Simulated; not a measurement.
# GeH₃− (triplet): from Hartree-Fock to the top rungs at distance Ge1–H4 = 2.060 Å, aug-cc-pVDZ, part 2 of 2

Gaussian basis; aug-cc-pVDZ, core rule «outside noble gas», up to 14 orbitals frozen. The steps go on from the part before.

## Step 9: CASSCF and MRCISD+Q, 4 electrons in 4 orbitals

in.yaml reads:

```yaml
crystal:
  periodic: [false, false, false]
  atoms:
    - {symbol: Ge, position_ang: [0.002368, 0.004375, 0.000016]}
    - {symbol: H, position_ang: [1.688273, 0.050863, -0.006484]}
    - {symbol: H, position_ang: [-0.880811, 1.441154, 0.011916]}
    - {symbol: H, position_ang: [-0.978101, -1.807320, -0.006580]}
basis:
  gaussian: {orbitals: aug-cc-pVDZ}
total_charge: -1
magnetization: {spin_polarized: false, initial_magnetization: 2}
correlation: {method: fic_mrcisd_q, electrons: outside_noble_gas, active_space: {window: {electrons: 4, orbitals: 4}}}
```

The run is started by

```sh
$ dft run in.yaml --threads 1 --pin off --events-out ev --progress --plain --max-ram 2393MiB
```

What it wrote (excerpt; [...] marks lines left out):

```text
Functional definition: HF
  name "HF"
  cite "Fock, Z. Phys. 61, 126 (1930) doi:10.1007/BF01340294"
  parent pbe
[...]
659 factors; integrals over basis functions are off by at most 8.8e-4 eV
[...]
mean field -56516.82357948 eV, -2076.9549580671 hartree, gradient 2.7e-6 eV, S^2 2.000000; 0 other end points of the search recorded, 0 dependent functions left out
reference -56516.82357948 eV, -2076.9549580671 hartree; 19, 17 occupied and 44, 46 virtual orbitals, 659 factors
state -56517.30589150 eV, -2076.9726827067 hartree
contracted CI cycle   1: correlation 0.00000000 eV, 0.0000000000 hartree, residual 1.27e1 eV
contracted CI cycle   2: correlation -3.29290444 eV, -0.1210120061 hartree, residual 2.21e0 eV
contracted CI cycle   3: correlation -3.41885413 eV, -0.1256405719 hartree, residual 6.29e-1 eV
contracted CI cycle   4: correlation -3.42807651 eV, -0.1259794882 hartree, residual 1.95e-1 eV
contracted CI cycle   5: correlation -3.42892801 eV, -0.1260107803 hartree, residual 6.87e-2 eV
contracted CI cycle   6: correlation -3.42903273 eV, -0.1260146287 hartree, residual 2.37e-2 eV
contracted CI cycle   7: correlation -3.42904573 eV, -0.1260151062 hartree, residual 8.48e-3 eV
contracted CI cycle   8: correlation -3.42904741 eV, -0.1260151681 hartree, residual 2.98e-3 eV
contracted CI cycle   9: correlation -3.42904764 eV, -0.1260151765 hartree, residual 1.24e-3 eV
contracted CI cycle  10: correlation -3.42904768 eV, -0.1260151779 hartree, residual 4.84e-4 eV
state -56517.30589150 eV, -2076.9726827067 hartree; corrected -56521.06231502 eV, -2077.1107287248 hartree
Total energy: -56521.06231502 eV, -2077.1107287248 hartree
```

Wall time 2.7 s (1 thread of Arm Neoverse V2, shared host).

From the report: 18 determinants; active occupations 1.96, 1.00, 1.00, 0.04.

## Step 10: CASSCF and NEVPT2, 4 electrons in 4 orbitals

in.yaml, as its differences from that of step 9:

```diff
@@ -11,2 +11,2 @@
 magnetization: {spin_polarized: false, initial_magnetization: 2}
-correlation: {method: fic_mrcisd_q, electrons: outside_noble_gas, active_space: {window: {electrons: 4, orbitals: 4}}}
+correlation: {method: sc_nevpt2, electrons: outside_noble_gas, active_space: {window: {electrons: 4, orbitals: 4}}}
```

Same command.

What it wrote:

```text
Functional definition: HF
  name "HF"
  cite "Fock, Z. Phys. 61, 126 (1930) doi:10.1007/BF01340294"
  parent pbe
  exchange = exact_x
  correlation = 0
659 factors; integrals over basis functions are off by at most 8.8e-4 eV
mean field evaluation 1: about -56515.1249 eV, gradient 1.4e1 eV
mean field evaluation 2: about -56515.1248 eV, gradient 1.4e1 eV
mean field evaluation 4: about -56516.7710 eV, gradient 1.4e0 eV
mean field evaluation 8: about -56516.8236 eV, gradient 3.3e-3 eV
mean field -56516.82357948 eV, -2076.9549580671 hartree, gradient 2.7e-6 eV, S^2 2.000000; 0 other end points of the search recorded, 0 dependent functions left out
reference -56516.82357948 eV, -2076.9549580671 hartree; 19, 17 occupied and 44, 46 virtual orbitals, 659 factors
state -56517.30589150 eV, -2076.9726827067 hartree
state -56517.30589150 eV, -2076.9726827067 hartree; corrected -56520.15804651 eV, -2077.0774974700 hartree
Total energy: -56520.15804651 eV, -2077.0774974700 hartree
```

It took 2.3 s on 1 thread of Arm Neoverse V2, shared host.

From the report: 18 determinants; active occupations 1.96, 1.00, 1.00, 0.04.

## Step 11: CASSCF and MRCISD+Q, 8 electrons in 7 orbitals

in.yaml, as its differences from that of step 10:

```diff
@@ -11,2 +11,2 @@
 magnetization: {spin_polarized: false, initial_magnetization: 2}
-correlation: {method: sc_nevpt2, electrons: outside_noble_gas, active_space: {window: {electrons: 4, orbitals: 4}}}
+correlation: {method: fic_mrcisd_q, electrons: outside_noble_gas, active_space: {window: {electrons: 8, orbitals: 7}, shells: [{species: Ge, l: s, shell: 4}, {species: Ge, l: p, shell: 4}, {species: H, l: s, shell: 1}]}}
```

The command is unchanged.

What it wrote (excerpt; [...] marks lines left out):

```text
Functional definition: HF
  name "HF"
  cite "Fock, Z. Phys. 61, 126 (1930) doi:10.1007/BF01340294"
  parent pbe
[...]
1101 factors; integrals over basis functions are off by at most 2.3e-7 eV
[...]
mean field -56516.82363345 eV, -2076.9549600502 hartree, gradient 2.5e-6 eV, S^2 2.000000; 0 other end points of the search recorded, 0 dependent functions left out
reference -56516.82363345 eV, -2076.9549600502 hartree; 19, 17 occupied and 44, 46 virtual orbitals, 1101 factors
state -56517.76117313 eV, -2076.9894139982 hartree
contracted CI cycle   1: correlation 0.00000000 eV, 0.0000000000 hartree, residual 1.19e1 eV
contracted CI cycle   2: correlation -2.86860685 eV, -0.1054193572 hartree, residual 2.63e0 eV
contracted CI cycle   3: correlation -3.02147436 eV, -0.1110371348 hartree, residual 6.80e-1 eV
contracted CI cycle   4: correlation -3.03216559 eV, -0.1114300300 hartree, residual 2.14e-1 eV
contracted CI cycle   5: correlation -3.03340197 eV, -0.1114754663 hartree, residual 7.47e-2 eV
contracted CI cycle   6: correlation -3.03355784 eV, -0.1114811945 hartree, residual 2.72e-2 eV
contracted CI cycle   7: correlation -3.03357733 eV, -0.1114819105 hartree, residual 9.59e-3 eV
contracted CI cycle   8: correlation -3.03357966 eV, -0.1114819962 hartree, residual 3.27e-3 eV
contracted CI cycle   9: correlation -3.03357993 eV, -0.1114820063 hartree, residual 1.17e-3 eV
contracted CI cycle  10: correlation -3.03357997 eV, -0.1114820076 hartree, residual 4.10e-4 eV
contracted CI cycle  11: correlation -3.03357997 eV, -0.1114820077 hartree, residual 1.34e-4 eV
state -56517.76117313 eV, -2076.9894139982 hartree; corrected -56521.06846953 eV, -2077.1109548988 hartree
Total energy: -56521.06846953 eV, -2077.1109548988 hartree
Checks for a lower state left out: starts, orbital_swaps
```

Run time: 3.7 s. Hardware: 1 thread of Arm Neoverse V2, shared host.

From the report: 304 determinants; active occupations 2.00, 1.98, 1.96, 1.00, 1.00, 0.04, 0.03.

## Step 12: CASSCF and NEVPT2, 8 electrons in 7 orbitals

in.yaml, as its differences from that of step 11:

```diff
@@ -11,2 +11,2 @@
 magnetization: {spin_polarized: false, initial_magnetization: 2}
-correlation: {method: fic_mrcisd_q, electrons: outside_noble_gas, active_space: {window: {electrons: 8, orbitals: 7}, shells: [{species: Ge, l: s, shell: 4}, {species: Ge, l: p, shell: 4}, {species: H, l: s, shell: 1}]}}
+correlation: {method: sc_nevpt2, electrons: outside_noble_gas, active_space: {window: {electrons: 8, orbitals: 7}, shells: [{species: Ge, l: s, shell: 4}, {species: Ge, l: p, shell: 4}, {species: H, l: s, shell: 1}]}}
```

The command is unchanged.

What it wrote:

```text
Functional definition: HF
  name "HF"
  cite "Fock, Z. Phys. 61, 126 (1930) doi:10.1007/BF01340294"
  parent pbe
  exchange = exact_x
  correlation = 0
1101 factors; integrals over basis functions are off by at most 2.3e-7 eV
mean field evaluation 1: about -56515.1243 eV, gradient 1.4e1 eV
mean field evaluation 2: about -56515.1246 eV, gradient 1.4e1 eV
mean field evaluation 4: about -56516.7712 eV, gradient 1.4e0 eV
mean field evaluation 8: about -56516.8236 eV, gradient 3.3e-3 eV
mean field -56516.82363345 eV, -2076.9549600502 hartree, gradient 2.5e-6 eV, S^2 2.000000; 0 other end points of the search recorded, 0 dependent functions left out
reference -56516.82363345 eV, -2076.9549600502 hartree; 19, 17 occupied and 44, 46 virtual orbitals, 1101 factors
state -56517.76117313 eV, -2076.9894139982 hartree
state -56517.76117313 eV, -2076.9894139982 hartree; corrected -56520.05969588 eV, -2077.0738831510 hartree
Total energy: -56520.05969588 eV, -2077.0738831510 hartree
Checks for a lower state left out: starts, orbital_swaps
```

Wall time 2.9 s (1 thread of Arm Neoverse V2, shared host).

From the report: 304 determinants; active occupations 2.00, 1.98, 1.96, 1.00, 1.00, 0.04, 0.03.

## Step 13: Natural occupations

Natural occupations of the CASSCF valence state about the gap (report; correlated orbitals 1 to 7): 1.996, 1.975, 1.964, 1.002, 1.000, 0.036, 0.027. The count of effectively unpaired electrons, Σ n²(2 − n)², is 2.02; a single determinant of this spin has 2.

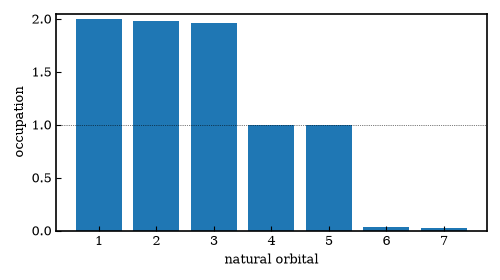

Natural occupations of the CASSCF valence state.

## Step 14: Misses and costs

The yardstick is UCCSDT(Q), where the cluster series has nearly closed. Rows without a time come out of other runs: HF, MP2 and CCSD of CCSD(T), CCSDT of CCSDT(Q), CASSCF and MRCISD of the multireference runs.

Differences are taken before rounding.

```csv
method,energy from the lowest RHF (meV),from UCCSDT(Q) (meV),time
RHF,0.0,+4262.8,
UHF,-176.4,+4086.3,
RMP2,-3246.3,+1016.5,
UMP2,-3208.3,+1054.5,
CISD,-3844.3,+418.5,2.4 s
RCCSD,-4082.5,+180.2,
UCCSD,-4091.0,+171.8,
RCCSD(T),-4218.6,+44.2,2.9 s
UCCSD(T),-4221.3,+41.5,2.6 s
BCCD(T),-4218.2,+44.6,3.4 s
RCCSDT,-4253.2,+9.5,
UCCSDT,-4257.2,+5.6,
RCCSDT(Q),-4258.5,+4.3,36 s
UCCSDT(Q),-4262.8,0,33 s
CASSCF pair,-482.3,+3780.5,
NEVPT2 pair,-3334.5,+928.3,2.3 s
MRCISD pair,-3911.4,+351.4,
MRCISD+Q pair,-4238.7,+24.0,2.7 s
CASSCF valence,-937.6,+3325.2,
NEVPT2 valence,-3236.1,+1026.7,2.9 s
MRCISD valence,-3971.2,+291.6,
MRCISD+Q valence,-4244.9,+17.9,3.7 s
```

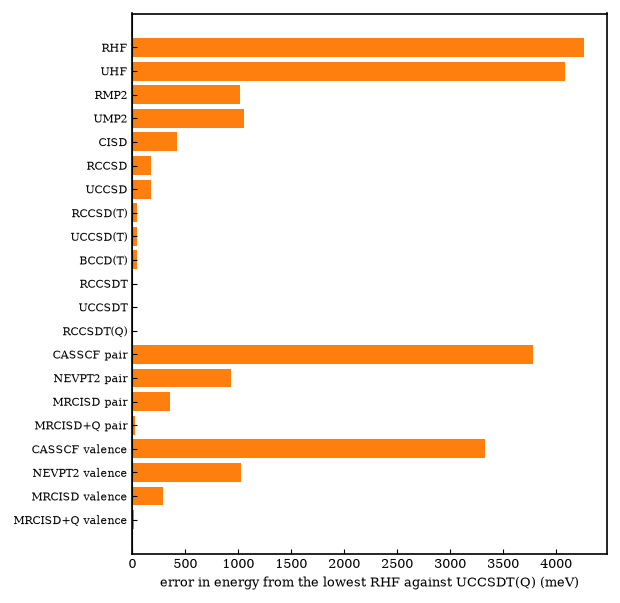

Error of each method against UCCSDT(Q).

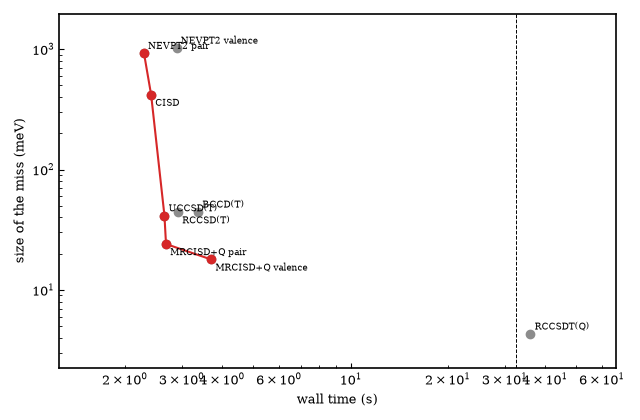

Accuracy for the time spent; red marks the levels that beat every quicker one drawn (of those quicker than the yardstick), and the dashed line is the time of UCCSDT(Q). Times are from a shared host.

## Step 15: Outcome

This closing draws on all 2 parts.

| quantity | value |
| --- | --- |
| UCCSDT(Q) below the RHF energy | -4.2628 eV |
| RMP2 from UCCSDT(Q) | +1016.5 meV |
| UMP2 from UCCSDT(Q) | +1054.5 meV |
| RCCSD from UCCSDT(Q) | +180.2 meV |
| RCCSD(T) from UCCSDT(Q) | +44.2 meV |
| UCCSD(T) from UCCSDT(Q) | +41.5 meV |
| RCCSDT(Q) from UCCSDT(Q) | +4.3 meV |
| NEVPT2 pair from UCCSDT(Q) | +928.3 meV |
| MRCISD+Q pair from UCCSDT(Q) | +24.0 meV |
| NEVPT2 valence from UCCSDT(Q) | +1026.7 meV |
| levels within 1 kcal/mol (43 meV) | UCCSD(T), RCCSDT, UCCSDT, RCCSDT(Q), MRCISD+Q pair, MRCISD+Q valence |
| T1 diagnostic | 0.032 |
| effectively unpaired electrons | 2.02 |

In words: RCCSD(T) lands +44.2 meV from the yardstick (1.0 % of the correlation energy). One determinant dominates. Of the multireference levels listed MRCISD+Q valence comes nearest in total energy (+17.9 meV), which doesn't show that its space is the better one. These misses are within one basis, not against nature; the frozen cores of restricted and unrestricted runs differ, which can shift their rows.

MRCISD+Q valence reaches 17.9 meV from the reference in 3.7 s, where UCCSDT(Q) took 33 s; the quickest level in the cost chart, NEVPT2 pair, takes 2.3 s and misses by 928.3 meV.
